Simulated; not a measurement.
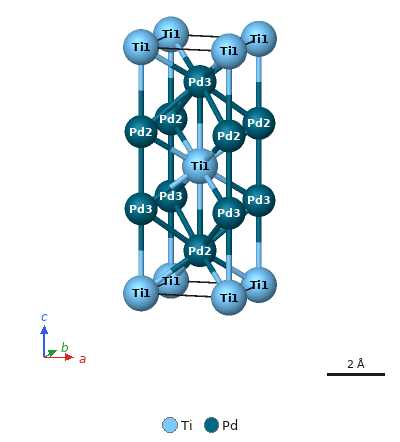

Fig. 1: The structure (ball-and-stick view of the cell 2 times as large as that of the calculation, set on its symmetry axes, seen slightly off an axis; atoms are numbered from 1 in the order of the input).

# TiPd$_{2}$: single-point calculation

System: TiPd$_{2}$ (I4/mmm, 3 atoms in the cell).
Method: DFT PBEsol, scalar-relativistic, plane waves, PAW, no spin polarisation.

The structure derives from a Materials Project entry. Figures and captions count atoms from 1; the log counts them from 0 in places.

## Input
```yaml
crystal:
  lattice:
    - [0.0, -3.274796, 0.0]
    - [3.274796, 0.0, 0.0]
    - [-1.637398, 1.637398, 4.388233]
  atoms:
    - { symbol: Ti, position: [0.0, 0.0, 0.0] }
    - { symbol: Pd, position: [0.656865, 0.656865, 0.31373] }
    - { symbol: Pd, position: [0.343135, 0.343135, 0.68627] }
basis:
  ecutwfc: 420
  fft_grid_basis: typed
kpoints:
  mp_grid: { grid: [12, 12, 12] }
hamiltonian:
  xc: pbesol
  pseudopotentials: { kind: paw }
scf:
  occupations: { method: gaussian, width: 0.05 }
output:
  forces: true
  stress: true
  eigenvalues: true
  bader: true
  write_density: true
  volumetric_format: npy
```

Launch command:
```bash
dft run input.yaml --threads 1 --pin off --max-ram 2560MiB --backend cpu --events-out ev --progress --plain --runs-dir out
```

## Output
```
Engine: dft, aarch64-unknown-linux-gnu
Pseudopotentials: kind: paw
Pseudopotential: Ti, paw, valence charge 12, recommended cutoff 420 eV (normal), Ti.paw
Pseudopotential: Pd, paw, valence charge 18, recommended cutoff 420 eV (normal), Pd.paw
Functional definition: PBEsol
  exchange = pbesol_x
  correlation = pbesol_c
Crystal: 3 atoms, lattice volume = 47.061 Å³
Basis set: ecut = 420 eV, 939 PW (Γ), exchange–correlation on 48×48×72 points (8 copies of the dense FFT grid, shifted against one another)
Bands: 29, of which v1, the nominal top of the filled ones, is band 24 counted from 1 (23 counted from 0)
Symmetry: 16 space group operations
Space group: I4/mmm (ITA 139), of the structure as read, at distance tolerance 3.6e-5 Å
k-points: 163 of 1728
Non-local potential: Ti, projectors of the file, l = 0: 3, l = 1: 2, l = 2: 3, l = 3: 1
Non-local potential: Pd, projectors of the file, l = 0: 2, l = 1: 2, l = 2: 2, l = 3: 1
PAW form: soft (Blöchl's): semilocal exchange-correlation on the pseudo side does not see the compensation charge
PAW frozen core: Ti, regenerated for the run's functional, and the local potential with it (the file was generated under x = pbe(κ = 0.804, μ = 0.2195149727645171), c = pbe(β = 0.06672455060314922))
PAW frozen core: Pd, regenerated for the run's functional, and the local potential with it (the file was generated under x = pbe(κ = 0.804, μ = 0.2195149727645171), c = pbe(β = 0.06672455060314922))
PAW one-centre angular grid: Ti, 590 points (default); XC on 64 Gauss nodes
PAW one-centre angular grid: Pd, 590 points (default); XC on 64 Gauss nodes
Initial density: superposition of atomic densities (neutral atoms: chi_scale 0, normalization atom), corrected by the library's trained network
Initial wavefunctions: pseudopotential atomic-orbital guess
Functional: x = pbesol(κ = 0.804, μ = 0.12345679012345678), c = pbesol(β = 0.046)
SCF iter   1: F=—  HF=-16289.064959 eV  |F-HF|=—  |Δ(HF+E_count)|=         —  Δρ=1.01e-2  dr2=4.05e-2  ethr=1.77e-3  ⟨swp⟩=5.3  Hψ=17027  notcnv=0
preconditioner: auto → Kerker (q_TF=auto, 2.737 Å⁻¹)  [metal: Δε(μ)=0.027 eV  Ē_g=4.679 eV  σ=0.050 eV  W_gap=0.28  n_scr=14 (ndim 8)  ℏωp=26.5 eV  f_vac=0.000  D(μ)=2.00/eV (n_scr^D=14)]
SCF iter   2: F=—  HF=-16289.058573 eV  |F-HF|=—  |Δ(HF+E_count)|=   6.39e-3  Δρ=4.00e-3  dr2=5.43e-3  ethr=8.44e-5  ⟨swp⟩=2.6  Hψ=8385  notcnv=0  defer=129
SCF iter   3: F=—  HF=-16289.057592 eV  |F-HF|=—  |Δ(HF+E_count)|=   9.81e-4  Δρ=1.01e-3  dr2=3.58e-4  ethr=1.13e-5  ⟨swp⟩=2.0  Hψ=6063  notcnv=0  defer=129
SCF iter   4: F=—  HF=-16289.057551 eV  |F-HF|=—  |Δ(HF+E_count)|=   4.08e-5  Δρ=1.62e-4  dr2=1.63e-5  ethr=7.47e-7  ⟨swp⟩=2.2  Hψ=6077  notcnv=0  defer=129
SCF iter   5: F=—  HF=-16289.057553 eV  |F-HF|=—  |Δ(HF+E_count)|=   2.33e-6  Δρ=4.08e-5  dr2=1.20e-6  ethr=3.40e-8  ⟨swp⟩=2.0  Hψ=6425  notcnv=0  defer=129
SCF iter   6: F=-16289.057553 eV  HF=-16289.057553 eV  |F-HF|=6.19e-9  |Δ(HF+E_count)|=   1.47e-7  Δρ=9.23e-6  dr2=2.28e-8  ethr=2.08e-10  ⟨swp⟩=6.5  Hψ=17265  notcnv=0
SCF 1 converged in 6 iterations: F = -16289.057553 eV  dr2 = 2.28e-8
  greatest PAW one-centre occupation: 0.999 electrons in one spin orbital (limit 2), on the Ti atom at site 0 (counted from 0), in its partial waves of l = 0
SCF converged after 6 iterations
Free energy (F): -16289.057553 eV
Harris-Foulkes:  -16289.057553 eV  (|F-HF|=6.19e-9)
Internal energy: -16289.055082 eV  (E = F + TS)
E sigma→0 (E₀):  -16289.056318 eV
Entropy (-TS):   -0.002471 eV (-0.824 meV/atom)
Fermi energy:    17.394093 eV
--- Per-component energies (eV) ---
  E_band       = -487.134281
  E_kinetic    = 1298.235412
  E_local      = -4587.504820  (includes V_loc(G=0)·N_el)
  E_nonlocal   = 444.260540
  E_hartree    = 1865.410502
  E_xc         = -432.794168
  E_vxc        = -544.785740  (∫ρ·V_xc dr)
  E_paw        = -8390.784331  (= ΣΔE_a)
  E_vpaw       = -828.163344  (= ΣTr[D̂ρ^β])
  E_aug_tail   = 0.000543  (compensation charges beyond the density's cutoff)
  E_ewald      = -6486.623194
  E_core_change = 0.744433  (= ΣΔE_core)
  E_smearing   = -0.002471  (= −TS)
  E_closure    = -0.000000  (closes the sum)
  Σ components = -16289.057553   (vs F -16289.057553, Δ=0.00e0)
--- Forces (eV/Å), atoms counted from 1 ---
  atom   1  Ti     0.00000000     0.00000000     0.00000000
  atom   2  Pd     0.00000000    -0.00000000    -0.09159431
  atom   3  Pd    -0.00000000    -0.00000000     0.09159431
  max |Σ_I F_I| component: 1.39e-17 eV/Å
--- Stress (GPa, compression-positive) ---
       -8.202149       0.000000      -0.000000
        0.000000      -8.202149       0.000000
       -0.000000       0.000000      -8.911602
  P = ⅓ Tr σ = -8.4386 GPa (-84.386 kbar)
--- Band table (eV; the first three rows and the last of 163) ---
  k-point 0: bands = ["-66.9654", "-66.9319", "-39.7072", "-32.7655", "-32.7308", "-32.7308", "-32.6570", "-32.6570", "-32.5730", "-16.0363", "-15.9808", "-15.9808", "10.3508", "13.2040", "13.3993", "13.6814", "13.9809", "14.2927", "14.8032", "14.8032", "15.0726", "15.0726", "15.9558", "16.9074", "18.3100", "18.3143", "18.3143", "19.5045", "22.1992"]
  k-point 1: bands = ["-66.9650", "-66.9324", "-39.7073", "-32.7623", "-32.7316", "-32.7316", "-32.6561", "-32.6561", "-32.5762", "-16.0366", "-15.9807", "-15.9807", "10.4179", "13.0789", "13.2943", "13.8307", "14.0185", "14.3121", "14.6838", "14.6838", "15.1876", "15.1876", "15.9224", "16.8703", "18.2882", "18.3573", "18.3573", "19.5191", "21.4551"]
  k-point 2: bands = ["-66.9637", "-66.9337", "-39.7074", "-32.7527", "-32.7339", "-32.7339", "-32.6539", "-32.6539", "-32.5855", "-16.0374", "-15.9806", "-15.9806", "10.6162", "12.8744", "13.0736", "14.0256", "14.1036", "14.3689", "14.5030", "14.5030", "15.3532", "15.3532", "15.8282", "16.7812", "18.2263", "18.4841", "18.4841", "19.5582", "20.6967"]
  k-point 162: bands = ["-66.9503", "-66.9411", "-39.6876", "-32.7790", "-32.7790", "-32.7203", "-32.6646", "-32.6646", "-32.6101", "-16.0811", "-16.0811", "-16.0186", "12.8352", "12.8425", "13.3934", "13.3934", "14.4402", "14.6905", "14.6905", "15.8992", "15.9854", "16.1478", "16.4968", "16.8335", "16.8335", "19.0027", "19.6885", "20.7483", "20.7483"]
--- Bader charges: 3 sites ---
  site symbol  charge [e]  shift [e]
     0     Ti      1.4424     0.0041
     1     Pd     -0.7213     0.0021
     2     Pd     -0.7211     0.0021
  estimated error of the sums over rays = 4.6e-4 e
```

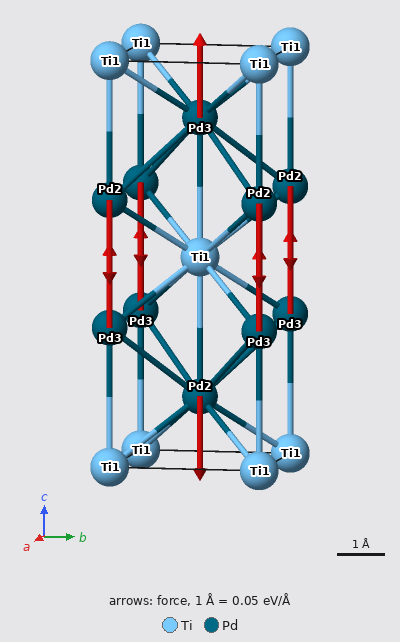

Fig. 2: Forces on the atoms as red arrows (ball-and-stick view of the cell 2 times as large as that of the calculation, set on its symmetry axes, seen slightly off an axis; atoms are numbered from 1 in the order of the input). The largest act on Pd2, Pd3 (0.09 eV/Å). The geometry is not a stationary point of this energy.

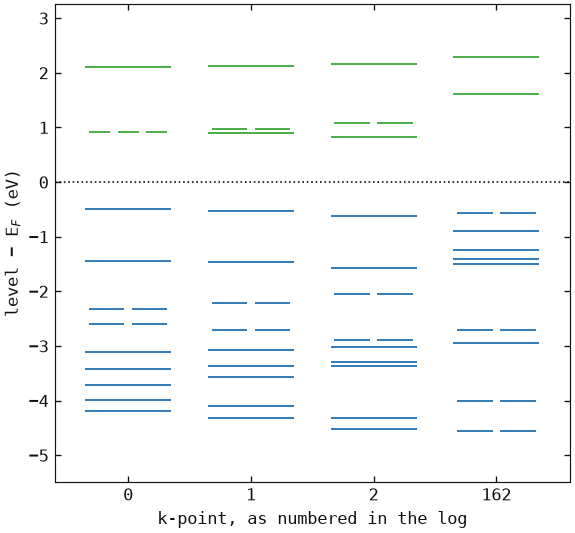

Fig. 3: Kohn–Sham levels near the Fermi level (dotted) at the few k-points that the log prints; levels within 0.02 eV of each other stand side by side. The system is metallic on the full mesh.

## Results in brief

| quantity | value |
| --- | --- |
| outcome | converged |
| space group (tolerance 0.01 Å) | I4/mmm (139) |
| electrons treated | 48 |
| free energy | −16289.0576 eV |
| Fermi energy | 17.394 eV |
| gap on the k-point mesh | none (metallic) |
| pressure | −8.44 GPa |
| largest force (length of the vector) | 0.092 eV/Å |
| hardware | 1 thread of Arm Neoverse V1, 112 GiB of memory available, shared host |
| wall time | 27 s |
| peak memory | 0.43 GiB |

## Notes

The cell is under a tension of 8.4 GPa at this level, so it is not at its equilibrium volume.
